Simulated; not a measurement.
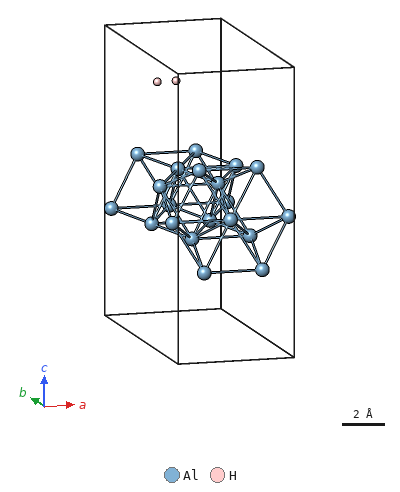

Fig. 1: The input geometry (ball-and-stick view of the cell of the calculation, with the vacuum cut short, seen slightly off an axis). An atom can appear more than once, as a periodic image.

Single-point calculation of Al9H

Al9H (slab, 20 atoms in the cell), computed with DFT PBE, scalar-relativistic, plane waves, PAW, PAW set soft_1, no spin polarisation.

The structure derives from a Materials Project entry.

## Input file
```yaml
crystal:
  lattice:
    - [5.7070863109, 0.0, 0.0]
    - [-1.4267715777, 9.7014842373, 0.0]
    - [0.0, 0.0, 22.7903703632]
  atoms:
    - { symbol: Al, position: [0.2662216041, 0.0648864163, 0.1755127247] }
    - { symbol: Al, position: [0.7662216041, 0.0648864163, 0.1755127247] }
    - { symbol: Al, position: [0.3354806058, 0.3419224231, 0.2192029853] }
    - { symbol: Al, position: [0.8354806058, 0.3419224231, 0.2192029853] }
    - { symbol: Al, position: [0.1493324061, 0.5973296244, 0.2279410374] }
    - { symbol: Al, position: [0.6493324061, 0.5973296244, 0.2279410374] }
    - { symbol: Al, position: [0.4631842064, 0.8527368258, 0.2366790895] }
    - { symbol: Al, position: [0.9631842064, 0.8527368258, 0.2366790895] }
    - { symbol: Al, position: [0.0319772084, 0.1277109167, 0.2808262503] }
    - { symbol: Al, position: [0.5319772084, 0.1277109167, 0.2808262503] }
    - { symbol: Al, position: [0.099791759, 0.4042231279, 0.3301071124] }
    - { symbol: Al, position: [0.599791759, 0.4042231279, 0.3301071124] }
    - { symbol: Al, position: [0.414400053, 0.6596656505, 0.3369822082] }
    - { symbol: Al, position: [0.914400053, 0.6596656505, 0.3369822082] }
    - { symbol: Al, position: [0.226307692, 0.9110819249, 0.3449259127] }
    - { symbol: Al, position: [0.726307692, 0.9110819249, 0.3449259127] }
    - { symbol: Al, position: [0.2962427236, 0.181407199, 0.3857054635] }
    - { symbol: Al, position: [0.7962427236, 0.181407199, 0.3857054635] }
    - { symbol: H, position: [0.3957937529, 0.9110819249, 0.4997887345] }
    - { symbol: H, position: [0.5568216312, 0.9110819249, 0.4997887345] }
basis:
  ecutwfc: 420
kpoints:
  mp_grid: { grid: [5, 3, 1] }
hamiltonian:
  xc: pbe
  pseudopotentials: { kind: paw, paw: { folder: soft_1 } }
scf:
  occupations: { method: gaussian, width: 0.1 }
output:
  forces: true
  eigenvalues: true
  write_density: true
  write_potential: true
  elf: true
  volumetric_format: npy
efield:
  axis: 3
  dipole_correction: true
  ramp_width: 0.04
```

Machine: 1 thread of Intel Xeon (Granite Rapids), 32 GiB of memory available, shared host.

Launched with:
```bash
dft run input.yaml --threads 1 --pin off --max-ram 3072MiB --backend cpu --events-out ev --progress --plain --runs-dir out
```

## Log
```
Engine: dft, x86_64-unknown-linux-gnu
Pseudopotentials: kind: paw
Pseudopotential: Al, paw, valence charge 3, recommended cutoff 420 eV (normal), [file]
Pseudopotential: H, paw, valence charge 1, recommended cutoff 420 eV (normal), [file]
Functional definition: PBE
  parameter kappa = 0.804
  parameter beta = 0.06672455060314922
  exchange = pbe_x(kappa = kappa, mu = beta*pi^2/3)
  correlation = pbe_c(beta = beta)
Crystal: 20 atoms, lattice volume = 1261.839 Å³
Basis set: ecut = 420 eV, 24709 PW (Γ), exchange–correlation on 80×144×320 points (8 copies of the dense FFT grid, shifted against one another)
Bands: 48, of which v1, the nominal top of the filled ones, is band 28 counted from 1 (27 counted from 0)
Symmetry: 1 space group operations
Space group: P1 (ITA 1), of the structure as read, at distance tolerance 1.1e-4 Å
k-points: 8 of 15 (time reversal used)
Non-local potential: Al, projectors of the file, l = 0: 2, l = 1: 2, l = 2: 1
Non-local potential: H, projectors of the file, l = 0: 2, l = 1: 1
PAW form: soft (Blöchl's): semilocal exchange-correlation on the pseudo side does not see the compensation charge
PAW one-centre angular grid: Al, 110 points (default); XC on 64 Gauss nodes
PAW one-centre angular grid: H, 110 points (default); XC on 64 Gauss nodes
Initial wavefunctions: pseudopotential atomic-orbital guess
Functional: x = pbe(κ = 0.804, μ = 0.2195149727645171), c = pbe(β = 0.06672455060314922)
SCF iter   1: F=—  HF=-9703.424834 eV  |F-HF|=—  |Δ(HF+E_count)|=         —  Δρ=1.64e-2  dr2=1.44e1  ethr=3.10e-3  p=0.000 e·Å  D=4.28e-8 V/Å  ΔV_dip=-0.00 eV  dr2_dipole=5.41e-3  V_vac-E_F(+/−)=6.09/6.09 eV  ⟨swp⟩=8.4  Hψ=2306  notcnv=0  defer=1
efield: sawtooth ramp at fractional position 0.8177 (placed from the atoms, in the widest stretch of the axis that holds none; the zero of the levels goes with the place), width 0.0400; the density the first Hamiltonian is built on has a dipole p = 0.000 e·Å; the dipole correction subtracts the counter field D = 4.28e-8 V/Å, which shifts the + side's vacuum level by -0.00 eV against the − side's; the planar-averaged density in the ramp window peaks in size at 5.4e-7 e/Å³
preconditioner: auto → LDOS  [metal: Δε(μ)=0.078 eV  Ē_g=6.253 eV  σ=0.100 eV  W_gap=0.41  n_scr=98 (ndim 8)  ℏωp=7.8 eV  f_vac=0.566  D(μ)=8.32/eV (n_scr^D=20)  β→1.0]
SCF iter   2: F=—  HF=-9700.384793 eV  |F-HF|=—  |Δ(HF+E_count)|=    3.04e0  Δρ=7.32e-3  dr2=1.60e0  ethr=3.10e-3  p=0.007 e·Å  D=1.04e-3 V/Å  ΔV_dip=-0.02 eV  dr2_dipole=2.84e-5  V_vac-E_F(+/−)=3.98/4.01 eV  ⟨swp⟩=3.1  Hψ=895  notcnv=0  defer=87
SCF iter   3: F=—  HF=-9700.272148 eV  |F-HF|=—  |Δ(HF+E_count)|=   1.13e-1  Δρ=1.22e-3  dr2=1.13e-1  ethr=2.87e-3  p=-0.003 e·Å  D=-3.63e-4 V/Å  ΔV_dip=0.01 eV  dr2_dipole=2.48e-4  V_vac-E_F(+/−)=4.37/4.36 eV  ⟨swp⟩=2.1  Hψ=621  notcnv=0  defer=89
SCF iter   4: F=—  HF=-9700.256997 eV  |F-HF|=—  |Δ(HF+E_count)|=   1.52e-2  Δρ=3.27e-4  dr2=3.29e-3  ethr=2.01e-4  p=0.005 e·Å  D=6.70e-4 V/Å  ΔV_dip=-0.02 eV  dr2_dipole=6.89e-5  V_vac-E_F(+/−)=4.19/4.21 eV  ⟨swp⟩=2.2  Hψ=633  notcnv=0  defer=87
SCF iter   5: F=—  HF=-9700.257437 eV  |F-HF|=—  |Δ(HF+E_count)|=   4.40e-4  Δρ=8.48e-5  dr2=3.88e-4  ethr=5.88e-6  p=0.001 e·Å  D=1.19e-4 V/Å  ΔV_dip=-0.00 eV  dr2_dipole=4.34e-5  V_vac-E_F(+/−)=4.17/4.17 eV  ⟨swp⟩=2.1  Hψ=567  notcnv=0  defer=87
SCF iter   6: F=—  HF=-9700.257481 eV  |F-HF|=—  |Δ(HF+E_count)|=   4.38e-5  Δρ=2.65e-5  dr2=3.18e-5  ethr=6.93e-7  p=0.003 e·Å  D=4.99e-4 V/Å  ΔV_dip=-0.01 eV  dr2_dipole=3.55e-6  V_vac-E_F(+/−)=4.16/4.17 eV  ⟨swp⟩=2.2  Hψ=528  notcnv=0  defer=87
SCF iter   7: F=—  HF=-9700.257432 eV  |F-HF|=—  |Δ(HF+E_count)|=   4.90e-5  Δρ=8.09e-6  dr2=2.26e-6  ethr=5.68e-8  p=0.003 e·Å  D=3.91e-4 V/Å  ΔV_dip=-0.01 eV  dr2_dipole=4.33e-7  V_vac-E_F(+/−)=4.16/4.17 eV  ⟨swp⟩=2.1  Hψ=545  notcnv=0  defer=87
SCF iter   8: F=—  HF=-9700.257433 eV  |F-HF|=—  |Δ(HF+E_count)|=   1.54e-6  Δρ=1.92e-6  dr2=1.25e-7  ethr=4.03e-9  p=0.003 e·Å  D=4.22e-4 V/Å  ΔV_dip=-0.01 eV  dr2_dipole=1.77e-9  V_vac-E_F(+/−)=4.16/4.17 eV  ⟨swp⟩=2.9  Hψ=561  notcnv=0  defer=87
SCF iter   9: F=-9700.257433 eV  HF=-9700.257433 eV  |F-HF|=2.36e-8  |Δ(HF+E_count)|=   1.98e-7  Δρ=4.45e-7  dr2=2.90e-9  ethr=1.79e-10  p=0.003 e·Å  D=4.19e-4 V/Å  ΔV_dip=-0.01 eV  dr2_dipole=4.32e-11  V_vac-E_F(+/−)=4.16/4.17 eV  ⟨swp⟩=33.1  Hψ=4148  notcnv=0
SCF 1 converged in 9 iterations: F = -9700.257433 eV  dr2 = 2.90e-9
  greatest PAW one-centre occupation: 0.491 electrons in one spin orbital (limit 2), on the Al atom at site 1 (counted from 0), in its partial waves of l = 0
```

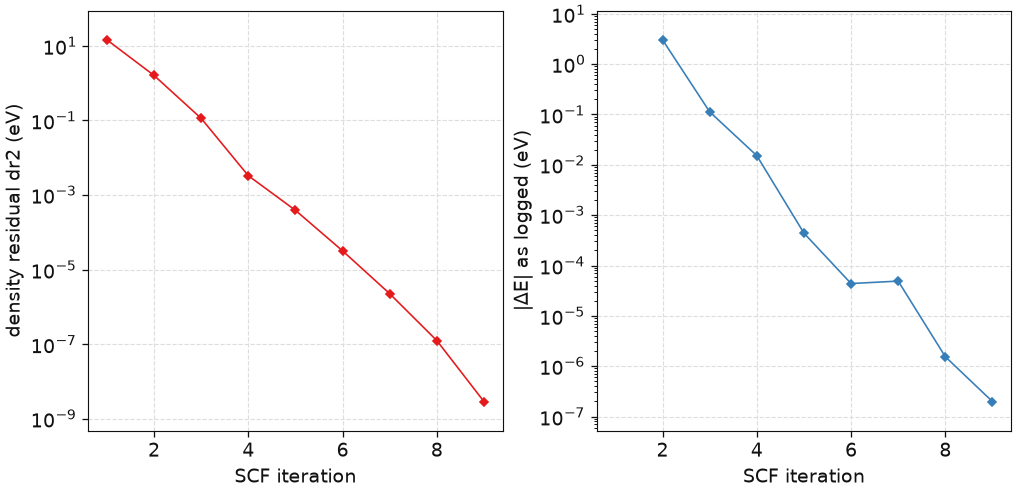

Fig. 2: Convergence of the self-consistent field: density residual dr2 and size of the energy change against the SCF iteration. The residual falls at every step.

```
WARN: The output density's exchange-correlation potential varies sharply where the density is thin. Do not read a vacuum level from v_tot or v_xc, or from such a field of the output density. On a cell that repeats whose density bears no net charge and no dipole along the vacuum's axis use v_es (v_loc + v_h of the components); under efield.dipole_correction with no amplitude use v_es + v_field, which holds any external_charges[].barrier, or the levels of the report's work_function block, which leave it out; under a non-zero efield.amplitude the vacuum is tilted and has no level; on a cell that repeats and bears such a dipole with no correction it is tilted too, and efield.dipole_correction with no amplitude gives each side of its ramp a level where efield: is served; in a cell that repeats whose density bears a net charge (total_charge, or a fill off its count) it is curved and has none; of a slab under crystal.periodic whose density bears no net charge use v_es, which has a level on each side, short of where the two are joined; of another it falls or rises all the way out and has none; of a slab beside external_charges read slab_vacuum_level instead, which it has where they leave it neutral. The grid or the basis barely resolves most such structure, and the values can differ between equally converged runs; as a rule a tighter scf.convergence.dr2_threshold does not remove it. Where the density itself ripples (under the LDA too) a higher basis.ecutwfc lessens it. The files hold the spikes' plane waves up to the density's cutoff. Files: v_tot_of_output_density and the like, and their columns of v_z.tsv (output.write_potential); v_xc_of_output_density and the like, and their columns of v_comp_z.tsv (output.write_potential_components). Measured: with its Gaussian average of σ = 0.25 Å subtracted twice, the exchange-correlation potential is over 0.1 eV at 485 of the grid points where the equally averaged density (valence and model cores) is under 1e-3 e/Å³, and 0.668 eV at the most among them, at an averaged density of 5.2e-4 e/Å³. The input density's (outcome.potential() and, of a run that writes arrays, v_tot and v_xc) is over 0.1 eV, so measured, at 486 points of its own thin density, 0.669 eV at the most. See output.write_potential in the manual, Limitations
SCF converged after 9 iterations
Free energy (F): -9700.257433 eV
Harris-Foulkes:  -9700.257433 eV  (|F-HF|=2.36e-8)
Internal energy: -9700.211128 eV  (E = F + TS)
E sigma→0 (E₀):  -9700.234281 eV
Entropy (-TS):   -0.046305 eV (-2.315 meV/atom)
Fermi energy:    -1.200227 eV
Dipole field:    D = 0.000423 V/Å  (p = 0.002948 e·Å, saw-weighted, corrected)
Work function:   Φ+ = 4.1605 eV   Φ− = 4.1702 eV
Levels:          The Fermi level and band energies are counted from a zero that moves with the ramp; work functions are not
--- Per-component energies (eV) ---
  E_band       = -291.808945
  E_kinetic    = 393.361412
  E_local      = -10225.374848  (includes V_loc(G=0)·N_el)
  E_nonlocal   = 183.771158
  E_hartree    = 4969.043862
  E_xc         = -674.143813
  E_vxc        = -518.254944  (∫ρ·V_xc dr)
  E_paw        = -8449.090709  (= ΣΔE_a)
  E_vpaw       = -63.423461  (= ΣTr[D̂ρ^β])
  E_aug_tail   = -0.001855  (compensation charges beyond the density's cutoff)
  E_efield     = 0.000001  (sawtooth field / dipole correction)
  E_vefield    = 0.025834  (∫n·V_field dr)
  E_ewald      = 4102.223664
  E_smearing   = -0.046305  (= −TS)
  E_closure    = 0.000000  (closes the sum)
  Σ components = -9700.257433   (vs F -9700.257433, Δ=0.00e0)
--- Forces (eV/Å), atoms counted from 1 ---
  atom   1  Al    -0.01990902     0.15802529     0.03041458
  atom   2  Al     0.00596660     0.15531757     0.03195146
  atom   3  Al    -0.00226839     0.03497870     0.05998728
  atom   4  Al     0.01108881     0.03896623     0.05900442
  atom   5  Al     0.00293441    -0.07154101     0.02963572
  atom   6  Al    -0.00237097    -0.07334948     0.02788595
  atom   7  Al     0.00147593    -0.10444391    -0.12148982
  atom   8  Al     0.00772570    -0.09935446    -0.11653435
  atom   9  Al     0.00046637     0.01146948    -0.00001468
  atom  10  Al     0.00185571     0.01257071    -0.00464609
  atom  11  Al    -0.00028183    -0.01423572    -0.00155548
  atom  12  Al     0.00226007    -0.01001336    -0.00306719
  atom  13  Al    -0.00481010    -0.00658788    -0.00179071
  atom  14  Al    -0.00228867    -0.00835899    -0.00232378
  atom  15  Al    -0.01228610    -0.00307683    -0.01264274
  atom  16  Al     0.00693514     0.00214851    -0.01335962
  atom  17  Al    -0.00577385     0.00078890    -0.00685926
  atom  18  Al     0.00893444    -0.00399599    -0.00368285
  atom  19  H      3.50036733    -0.01019685     0.02429485
  atom  20  H     -3.50002106    -0.00911795     0.02477946
  max |Σ_I F_I| component: 1.29e-5 eV/Å
--- Band table (eV; the first three rows and the last of 8) ---
  k-point 0: bands = ["-11.2608", "-9.7213", "-9.6222", "-8.9800", "-7.1680", "-7.1460", "-6.7783", "-6.7290", "-6.7022", "-6.0008", "-5.8211", "-5.6849", "-5.1338", "-5.0423", "-4.6262", "-4.5375", "-4.5112", "-4.3392", "-3.5418", "-3.4556", "-3.3891", "-3.1641", "-2.8363", "-2.6894", "-2.3052", "-2.2784", "-2.1383", "-1.8242", "-1.7828", "-1.4764", "-1.0897", "-0.3066", "0.0501", "0.3175", "0.4110", "0.4643", "0.6780", "0.7566", "0.8343", "0.8686", "1.2301", "1.2973", "1.4148", "1.4657", "1.7223", "2.2256", "2.2620", "2.3509"]
  k-point 1: bands = ["-11.1100", "-10.5013", "-8.9206", "-8.4865", "-7.8463", "-6.9640", "-6.8124", "-6.7460", "-6.6000", "-6.2093", "-6.1058", "-5.5476", "-5.5051", "-5.0233", "-4.5880", "-4.4999", "-4.4354", "-3.9197", "-3.8693", "-3.5671", "-3.3366", "-3.0460", "-2.7237", "-2.6220", "-2.4375", "-2.1385", "-1.5520", "-1.4487", "-1.2211", "-0.9912", "-0.9768", "-0.6028", "-0.4899", "-0.4317", "-0.2317", "0.1360", "0.3047", "0.6458", "0.7761", "1.0288", "1.1367", "1.2489", "1.6113", "1.6290", "2.0703", "2.0858", "2.2747", "2.3698"]
  k-point 2: bands = ["-11.0764", "-9.6482", "-9.3304", "-8.7985", "-8.3414", "-7.3739", "-7.1132", "-6.8491", "-6.7322", "-6.2167", "-6.0831", "-5.5253", "-5.1871", "-4.8200", "-4.7837", "-4.6288", "-4.1304", "-3.8568", "-3.4800", "-3.3999", "-2.9615", "-2.8598", "-2.7982", "-2.6765", "-2.4919", "-2.2466", "-2.0247", "-1.5791", "-1.1837", "-1.0529", "-0.6111", "-0.5088", "-0.1973", "-0.1518", "0.0760", "0.2038", "0.6026", "0.7710", "0.9345", "1.3786", "1.4176", "1.6485", "1.8151", "1.9832", "2.0132", "2.2838", "2.5160", "2.6204"]
  k-point 7: bands = ["-10.4630", "-9.5775", "-9.3940", "-9.0727", "-8.2628", "-8.1344", "-7.2943", "-6.9887", "-6.7180", "-6.4479", "-6.1996", "-6.0574", "-5.8596", "-5.6067", "-4.9110", "-4.3067", "-3.7735", "-3.4520", "-3.3705", "-3.1690", "-2.8093", "-2.6837", "-2.4811", "-2.1983", "-1.7612", "-1.3962", "-1.1510", "-1.0491", "-0.8049", "-0.6736", "-0.2475", "-0.0668", "0.0185", "0.0872", "0.0950", "0.2547", "0.6058", "0.8487", "1.1542", "1.2133", "1.2899", "1.3982", "1.5091", "1.8573", "1.9899", "2.1282", "2.1985", "2.3912"]
```

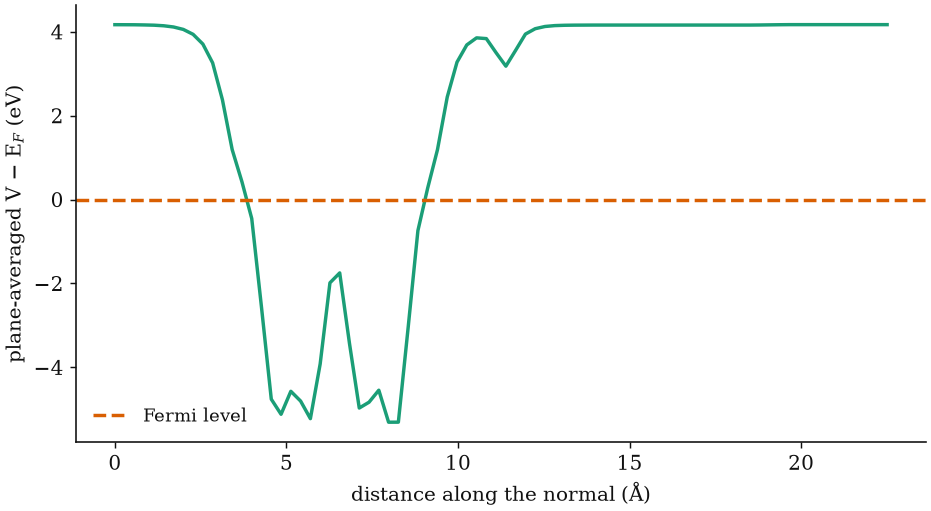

Fig. 3: Plane average of the electrostatic potential energy of an electron across the cell, from the Fermi level. The vacuum level lies 4.16 eV above the Fermi level.

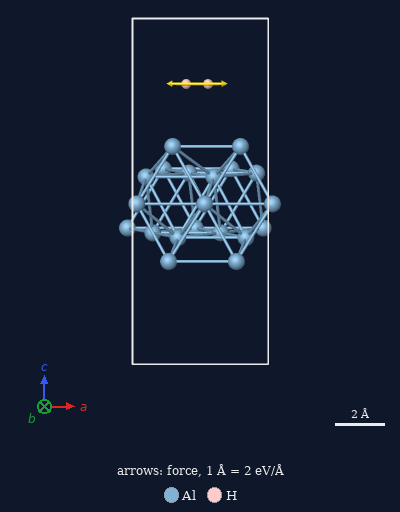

Fig. 4: Forces on the atoms as yellow arrows (ball-and-stick view of the cell of the calculation, with the vacuum cut short, along the b axis); the smallest are left out. The largest act on H19, H20 (3.50 eV/Å). Atoms are counted from 1 in the order of the input and aren't labelled in the picture. The geometry is not a stationary point of this energy.

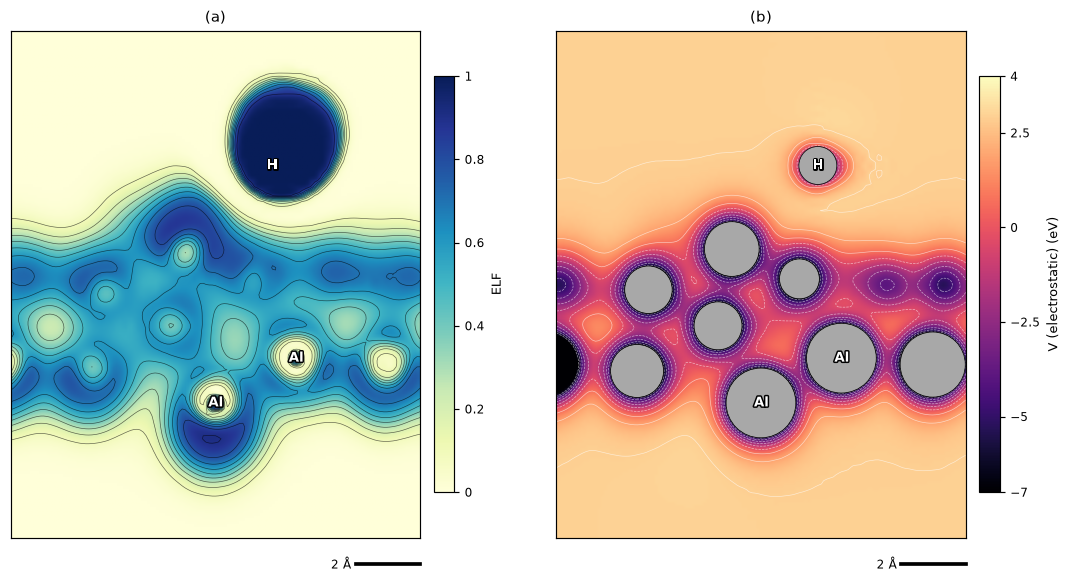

Fig. 5: (a) ELF; (b) electrostatic potential energy of an electron on the (110) plane of the calculation cell, a cut from vacuum to vacuum. Grey discs, where drawn, cover atomic cores. Atoms in the plane: Al and H. Al–Al (2.87 Å): the ELF is about 0.65 at the midpoint. Core electrons are frozen (PAW), so the fields are smoothed inside the atomic spheres.

## Summary

```csv
quantity,value
outcome,converged
electrons treated,56
free energy,−9700.2574 eV
"work function, top face",4.16 eV
"work function, bottom face",4.17 eV
Fermi energy,−1.200 eV
gap on the k-point mesh,none (metallic)
work function (upper face),4.16 eV
largest force (length of the vector),3.500 eV/Å
wall time,40 s
peak memory,1.2 GiB
```

## Notes

The program warns: the exchange-correlation potential is rough where the density is thin.
